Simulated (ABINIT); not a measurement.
**BN: density, localisation and related maps**

Input

```
pp_dirpath "./"
pseudos "N.upf, B.upf"

acell 3*1.0 Angstrom
rprim
     0.0000000000     3.4953158300     2.1660912400
     1.2516321000     0.0000000000     2.1660912400
     1.2516321000     3.4953158300     0.0000000000
ntypat 2
znucl 7 5
natom 2
typat 1 2
xred
     0.6666513400     0.6666513400     0.3333486600
     0.0000486500     0.0000486500     0.9999513500
chkprim 0
chksymtnons 0
tolsym 1.0e-6

ecut 35.0

kptopt 1
ngkpt 10 10 10
nshiftk 1
shiftk 0.0 0.0 0.0

ixc 11

nband 8
occopt 3
tsmear 0.00183747

nstep 100
tolvrs 1.0e-10

iomode 3
prtwf 0
prteig 0
prtebands 0
enunit 1
prtden 1
prtvha 1
prtvclmb 1
prtpot 1
prtelf 1
```

Launched as:

```sh
mpirun --bind-to none -np 4 abinit run.abi > log 2>&1
```

Below, planes, directions and counts refer to the conventional cell (a = 2.50 Å, b = 6.99 Å, c = 4.33 Å, α = 90.00°, β = 90.00°, γ = 90.00°).

Space group Fmm2; a structure from a database of computed crystals, not necessarily the ambient phase; computed pressure about 2 GPa in this cell.

Theory: ABINIT, Kohn-Sham DFT of a periodic cell, PBE, PseudoDojo NC SR PBE v0.4.1 standard.

In a pseudopotential calculation such maps are meaningful between the atoms, not at the nuclei.

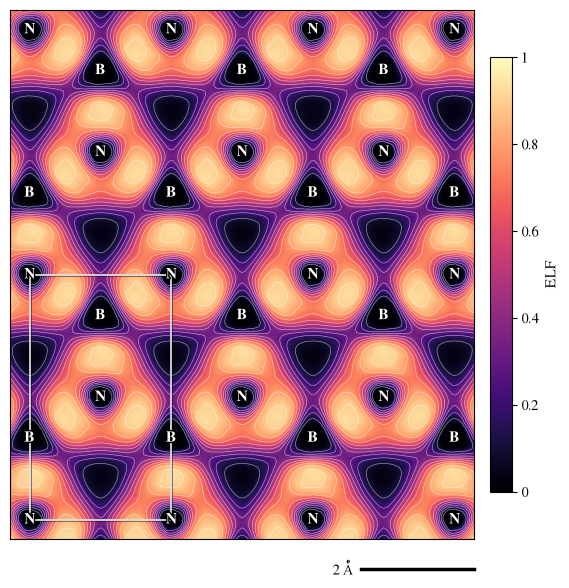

Figure 1. Electron localisation function on the (010) plane of the conventional cell.

Describe what can be read from this map.

Answer.
- Atoms in the plane: N and B.
- B–N (1.44 Å): the ELF peaks at about 0.95 between the atoms; a shared but strongly polarised pair.

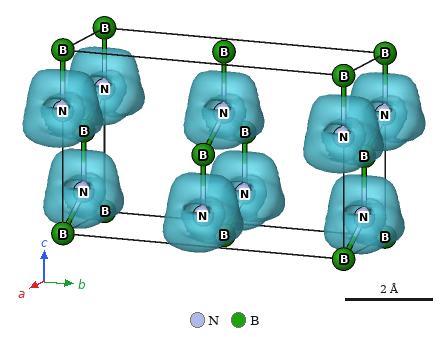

Figure 2. Isosurface of the ELF at 0.75 (cyan), seen slightly off an axis. Only the valence region is drawn (cores and ρ < 0.01 e/Å³ removed). Sticks mark near contacts.

What do the ELF domains correspond to?

Answer. The surface consists of four regions on N in which the atom's valence shell and bonds are merged, counted in one cell of 8 atoms. Regions shared between cells count once.

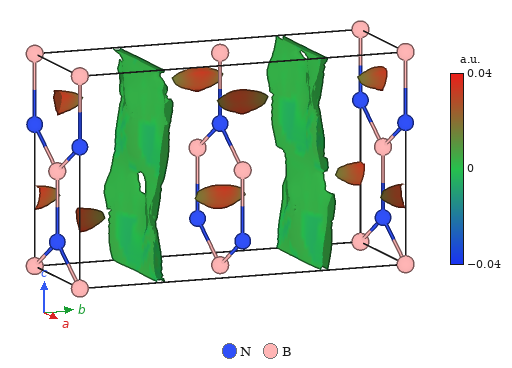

Figure 3. Non-covalent interaction (NCI) plot: the surface where the reduced density gradient is 0.5, for densities under 0.05 a.u., coloured by sign(λ₂)ρ; seen slightly off an axis.

Which non-covalent interactions does the plot reveal?

Answer. Sheets between layers or molecules: a weak contact (green) (×2); inside the ring or cage of B and N: steric crowding (red) (×4).

Does the calculation make it a metal, or give it a gap?

Answer. It is gapped, with a Kohn–Sham gap of 3.9 eV on the k-point mesh (the band edges may lie off the mesh, which would make the gap smaller).

Run time: the PBE single point behind this (2 atoms in its input) needed 28 s of wall time on 4 MPI ranks of Arm Neoverse V1. The host was shared with other jobs.
